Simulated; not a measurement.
# BSiH₂ (doublet): the correlation ladder at distance Si1–H4 = 4.112 Å, cc-pVDZ

How much of the correlation energy of BSiH₂ (doublet) does each wave-function method recover here?

Computed with an electronic-structure code, Gaussian basis. Level: cc-pVDZ, core rule «outside noble gas», up to 6 orbitals frozen.

To be run: UHF; CCSD(T) on ROHF; CCSD(T) on UHF; BCCD(T) on ROHF; CISD; CCSDT(Q) on ROHF; CCSDT(Q) on UHF; CASSCF and MRCISD+Q, 3 electrons in 3 orbitals; CASSCF and NEVPT2, 3 electrons in 3 orbitals; CASSCF and MRCISD+Q, 9 electrons in 10 orbitals; CASSCF and NEVPT2, 9 electrons in 10 orbitals.

19 further runs of the same task are left out: 1 for a mislabelled method, 11 that didn't finish, 7 set aside as unsound or not needed.

**1. What is computed**

The geometry derives from a PBE0/def2-TZVP stationary point (not a proven minimum). One bond is set to the value named and the two fragments are kept rigid.

4 atoms, charge 0, spin multiplicity 2.

Atoms are counted from 1 here; the program's logs count them from 0.

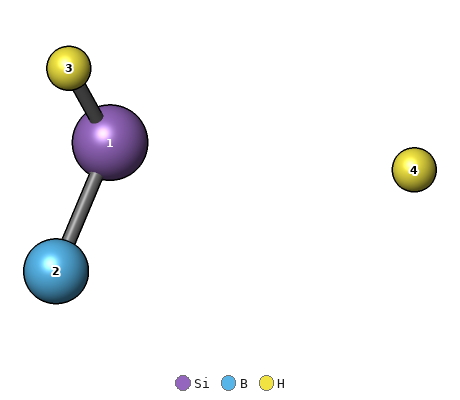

The structure; silicon purple, boron blue, hydrogen yellow; atoms are numbered from 1 in the order of the file.

In the tables R marks a restricted open-shell determinant and U an unrestricted one; 'valence' is the active space of 9 electrons in 10 orbitals; 'pair' is the active space of 3 electrons in 3 orbitals; energies count from the table's Hartree-Fock row.

**2. UHF**

Input file in.yaml:

```yaml
crystal:
  periodic: [false, false, false]
  atoms:
    - {symbol: Si, position_ang: [-0.119068, -0.051729, 0.476910]}
    - {symbol: B, position_ang: [0.054406, -0.051730, -1.469234]}
    - {symbol: H, position_ang: [0.675707, -1.258567, 0.882328]}
    - {symbol: H, position_ang: [2.058473, 3.254789, 1.587676]}
basis:
  gaussian: {orbitals: cc-pVDZ}
magnetization: {spin_polarized: true, initial_magnetization: 1}
hamiltonian: {xc: hf}
output: {orbitals: {seedname: orbitals}}
```

Launch:

```
$ dft run in.yaml --threads 1 --pin off --events-out ev --progress --plain --max-ram 2393MiB
```

The log of the run (excerpt; [...] marks lines left out):

```text
Functional definition: HF
  name "HF"
  cite "Fock, Z. Phys. 61, 126 (1930) doi:10.1007/BF01340294"
  parent pbe
[...]
405 factors; integrals over basis functions are off by at most 1.0e-3 eV
[...]
mean field -8558.70983245 eV, -314.5267850408 hartree, gradient 2.4e-6 eV, S^2 1.760028; 7 other end points of the search recorded, 0 dependent functions left out
reference -8558.70983245 eV, -314.5267850408 hartree; 11, 10 occupied and 31, 32 virtual orbitals, 405 factors
Total energy: -8558.70983245 eV, -314.5267850408 hartree
```

Run time: 2 s. Hardware: 1 thread of Arm Neoverse V1, shared host.

From the report: ⟨S²⟩ of the determinant 1.760 (pure doublet: 0.75). The determinant is far from a pure spin state, so its energy mixes those of several spin states (harmless only where they are near-degenerate, as at dissociation).

**3. CCSD(T) on ROHF**

in.yaml, as its differences from that of step 2:

```diff
@@ -9,4 +9,3 @@
   gaussian: {orbitals: cc-pVDZ}
-magnetization: {spin_polarized: true, initial_magnetization: 1}
-hamiltonian: {xc: hf}
-output: {orbitals: {seedname: orbitals}}
+magnetization: {spin_polarized: false, initial_magnetization: 1}
+correlation: {method: ccsd_t, electrons: outside_noble_gas}
```

Launched as before.

The log of the run (excerpt; [...] marks lines left out):

```text
Functional definition: HF
  name "HF"
  cite "Fock, Z. Phys. 61, 126 (1930) doi:10.1007/BF01340294"
  parent pbe
[...]
405 factors; integrals over basis functions are off by at most 1.0e-3 eV
[...]
mean field -8557.23428783 eV, -314.4725597761 hartree, gradient 4.8e-6 eV, S^2 0.750000; 9 other end points of the search recorded, 0 dependent functions left out
[...]
determinant -8557.23428783 eV, -314.4725597761 hartree, with singles and doubles -8562.04583029 eV, -314.6493807002 hartree
determinant -8556.60560874 eV, -314.4494562458 hartree, with singles and doubles -8562.41394706 eV, -314.6629087418 hartree
determinant -8554.66765789 eV, -314.3782378653 hartree, with singles and doubles -8561.75069739 eV, -314.6385347658 hartree
determinant -8557.23428783 eV, -314.4725597761 hartree, with singles and doubles -8562.04808891 eV, -314.6494637029 hartree
determinant -8556.60560874 eV, -314.4494562458 hartree, with singles and doubles -8562.41611295 eV, -314.6629883368 hartree
unrestricted determinant -8558.70983245 eV, -314.5267850408 hartree, S^2 1.7600
6 core orbitals not correlated: weight in the atoms' cores, before any rotation towards them, 1.000 or more for the frozen orbitals, at most 0.000 for the correlated occupied ones
reference -8556.60560874 eV, -314.4494562458 hartree; 5, 4 occupied and 31, 32 virtual orbitals, 405 factors
second order -4.77788223 eV of doubles, -0.00021484 eV of singles
cycle   1  -5.81050468 eV  change   -4.8e-7 eV  update   8.6e-6
perturbative correction -0.43500138 eV, -0.0159860057 hartree
Total energy: -8562.85111480 eV, -314.6789743600 hartree
```

Wall time 8.5 s (1 thread of Arm Neoverse V1, shared host).

From the report: correlation -6.2455 eV; T1 0.049; largest double amplitude 0.19.

**4. CCSD(T) on UHF**

in.yaml, as its differences from that of step 3:

```diff
@@ -9,3 +9,3 @@
   gaussian: {orbitals: cc-pVDZ}
-magnetization: {spin_polarized: false, initial_magnetization: 1}
+magnetization: {spin_polarized: true, initial_magnetization: 1}
 correlation: {method: ccsd_t, electrons: outside_noble_gas}
```

Same command.

The log of the run (excerpt; [...] marks lines left out):

```text
Functional definition: HF
  name "HF"
  cite "Fock, Z. Phys. 61, 126 (1930) doi:10.1007/BF01340294"
  parent pbe
[...]
405 factors; integrals over basis functions are off by at most 1.0e-3 eV
[...]
mean field -8558.70983245 eV, -314.5267850408 hartree, gradient 2.4e-6 eV, S^2 1.760028; 32 other end points of the search recorded, 0 dependent functions left out
determinant -8558.70983245 eV, -314.5267850408 hartree, with singles and doubles -8563.14973152 eV, -314.6899483219 hartree
determinant -8558.59300817 eV, -314.5224918277 hartree, with singles and doubles -8562.82905608 eV, -314.6781637169 hartree
determinant -8558.58110634 eV, -314.5220544435 hartree, with singles and doubles -8562.81976895 eV, -314.6778224212 hartree
determinant -8558.43686546 eV, -314.5167536889 hartree, with singles and doubles -8562.88274488 eV, -314.6801367441 hartree
[...]
determinant -8558.58110634 eV, -314.5220544435 hartree, with singles and doubles -8562.83696685 eV, -314.6784544326 hartree
determinant -8558.43686546 eV, -314.5167536889 hartree, with singles and doubles -8562.89559159 eV, -314.6806088520 hartree
determinant -8558.43110976 eV, -314.5165421708 hartree, with singles and doubles -8562.88951347 eV, -314.6803854849 hartree
determinant -8558.21098648 eV, -314.5084527893 hartree, with singles and doubles -8562.76087570 eV, -314.6756581342 hartree
6 core orbitals not correlated: weight in the atoms' cores, before any rotation towards them, 1.000 or more for the frozen orbitals, at most 0.000 for the correlated occupied ones
reference -8558.70983245 eV, -314.5267850408 hartree; 5, 4 occupied and 31, 32 virtual orbitals, 405 factors
second order -3.38556837 eV of doubles, -0.00000000 eV of singles
cycle   1  -4.44611330 eV  change    4.1e-6 eV  update   6.0e-6
perturbative correction -0.22347750 eV, -0.0082126468 hartree
Total energy: -8563.37942326 eV, -314.6983893377 hartree
```

Run time: 15 s. Hardware: 1 thread of Arm Neoverse V1, shared host.

From the report: ⟨S²⟩ of the determinant 1.760 (pure doublet: 0.75); correlation -4.6696 eV; T1 0.058; largest double amplitude 0.10. The determinant is far from a pure spin state, so its energy mixes those of several spin states (harmless only where they are near-degenerate, as at dissociation).

**5. BCCD(T) on ROHF**

in.yaml, as its differences from that of step 4:

```diff
@@ -9,3 +9,3 @@
   gaussian: {orbitals: cc-pVDZ}
-magnetization: {spin_polarized: true, initial_magnetization: 1}
-correlation: {method: ccsd_t, electrons: outside_noble_gas}
+magnetization: {spin_polarized: false, initial_magnetization: 1}
+correlation: {method: bccd_t, electrons: outside_noble_gas}
```

Launched as before.

The log of the run (excerpt; [...] marks lines left out):

```text
Functional definition: HF
  name "HF"
  cite "Fock, Z. Phys. 61, 126 (1930) doi:10.1007/BF01340294"
  parent pbe
[...]
405 factors; integrals over basis functions are off by at most 1.0e-3 eV
[...]
mean field -8557.23428783 eV, -314.4725597761 hartree, gradient 4.8e-6 eV, S^2 0.750000; 9 other end points of the search recorded, 0 dependent functions left out
[...]
determinant -8557.23428783 eV, -314.4725597761 hartree, with singles and doubles -8562.04583029 eV, -314.6493807002 hartree
determinant -8556.60560874 eV, -314.4494562458 hartree, with singles and doubles -8562.41394706 eV, -314.6629087418 hartree
determinant -8554.66765789 eV, -314.3782378653 hartree, with singles and doubles -8561.75069739 eV, -314.6385347658 hartree
determinant -8557.23428783 eV, -314.4725597761 hartree, with singles and doubles -8562.04808891 eV, -314.6494637029 hartree
determinant -8556.60560874 eV, -314.4494562458 hartree, with singles and doubles -8562.41611295 eV, -314.6629883368 hartree
unrestricted determinant -8558.70983245 eV, -314.5267850408 hartree, S^2 1.7600
6 core orbitals not correlated: weight in the atoms' cores, before any rotation towards them, 1.000 or more for the frozen orbitals, at most 0.000 for the correlated occupied ones
reference -8556.60560874 eV, -314.4494562458 hartree; 5, 4 occupied and 31, 32 virtual orbitals, 405 factors
second order -4.77788223 eV of doubles, -0.00021484 eV of singles
cycle   1  -5.72553848 eV  change    8.5e-2 eV  update   3.4e-2
[...]
cycle  37  -5.75170912 eV  change    1.7e-6 eV  update   1.1e-5
perturbative correction -0.48315459 eV, -0.0177556036 hartree
Total energy: -8562.84047246 eV, -314.6785832610 hartree
```

It took 9.5 s on 1 thread of Arm Neoverse V1, shared host.

From the report: correlation -6.2349 eV; largest double amplitude 0.20.

**6. CISD**

in.yaml, as its differences from that of step 5:

```diff
@@ -10,2 +10,2 @@
 magnetization: {spin_polarized: false, initial_magnetization: 1}
-correlation: {method: bccd_t, electrons: outside_noble_gas}
+correlation: {active_space: {ras: {orbitals: [4, 1, 31], electrons: 9, max_holes: 2, max_particles: 2}, fixed_orbitals: true}}
```

Same command.

The log of the run (excerpt; [...] marks lines left out):

```text
Functional definition: HF
  name "HF"
  cite "Fock, Z. Phys. 61, 126 (1930) doi:10.1007/BF01340294"
  parent pbe
[...]
405 factors; integrals over basis functions are off by at most 1.0e-3 eV
[...]
mean field -8557.23428783 eV, -314.4725597761 hartree, gradient 4.8e-6 eV, S^2 0.750000; 8 other end points of the search recorded, 0 dependent functions left out
reference -8557.23428783 eV, -314.4725597761 hartree; 11, 10 occupied and 31, 32 virtual orbitals, 405 factors
state -8561.61797898 eV, -314.6336574545 hartree
Total energy: -8561.61797898 eV, -314.6336574545 hartree
```

It took 2.4 s on 1 thread of Arm Neoverse V1, shared host.

From the report: 40,956 determinants.

**7. CCSDT(Q) on ROHF**

in.yaml, as its differences from that of step 6:

```diff
@@ -10,2 +10,2 @@
 magnetization: {spin_polarized: false, initial_magnetization: 1}
-correlation: {active_space: {ras: {orbitals: [4, 1, 31], electrons: 9, max_holes: 2, max_particles: 2}, fixed_orbitals: true}}
+correlation: {method: ccsdt_q, electrons: outside_noble_gas}
```

The command is unchanged.

The log of the run (excerpt; [...] marks lines left out):

```text
Functional definition: HF
  name "HF"
  cite "Fock, Z. Phys. 61, 126 (1930) doi:10.1007/BF01340294"
  parent pbe
[...]
767 factors; integrals over basis functions are off by at most 1.6e-7 eV
[...]
mean field -8557.23430891 eV, -314.4725605506 hartree, gradient 3.3e-6 eV, S^2 0.750000; 9 other end points of the search recorded, 0 dependent functions left out
[...]
determinant -8557.23430891 eV, -314.4725605506 hartree, with singles and doubles -8562.04587012 eV, -314.6493821637 hartree
determinant -8556.60563376 eV, -314.4494571651 hartree, with singles and doubles -8562.41397679 eV, -314.6629098344 hartree
determinant -8554.66767772 eV, -314.3782385943 hartree, with singles and doubles -8561.75073435 eV, -314.6385361242 hartree
determinant -8557.23430891 eV, -314.4725605506 hartree, with singles and doubles -8562.04812102 eV, -314.6494648828 hartree
determinant -8556.60563376 eV, -314.4494571651 hartree, with singles and doubles -8562.41614240 eV, -314.6629894192 hartree
unrestricted determinant -8558.70985991 eV, -314.5267860498 hartree, S^2 1.7600
6 core orbitals not correlated: weight in the atoms' cores, before any rotation towards them, 1.000 or more for the frozen orbitals, at most 0.000 for the correlated occupied ones
reference -8556.60563376 eV, -314.4494571651 hartree; 5, 4 occupied and 31, 32 virtual orbitals, 767 factors
second order -4.77791130 eV of doubles, -0.00021485 eV of singles
cycle   1  -5.22619188 eV  change   -4.5e-1 eV  update   1.5e-1
[...]
cycle 111  -6.27867922 eV  change   -1.3e-7 eV  update   1.1e-6
perturbative correction -0.05038860 eV, -0.0018517470 hartree
WARN: in the space of 8 natural orbitals, full CI finds another state of this spin 0.084 eV below this run's state, or below the method's energy where it doesn't find this run's state
Total energy: -8562.93470158 eV, -314.6820461176 hartree
```

Wall time 3.1 min (1 thread of Arm Neoverse V1, shared host); peak memory 0.44 GiB.

From the report: correlation -6.3291 eV; T1 0.053; largest double amplitude 0.23. The report marks this result as in doubt.

(Part 1 of 2 ends here.)
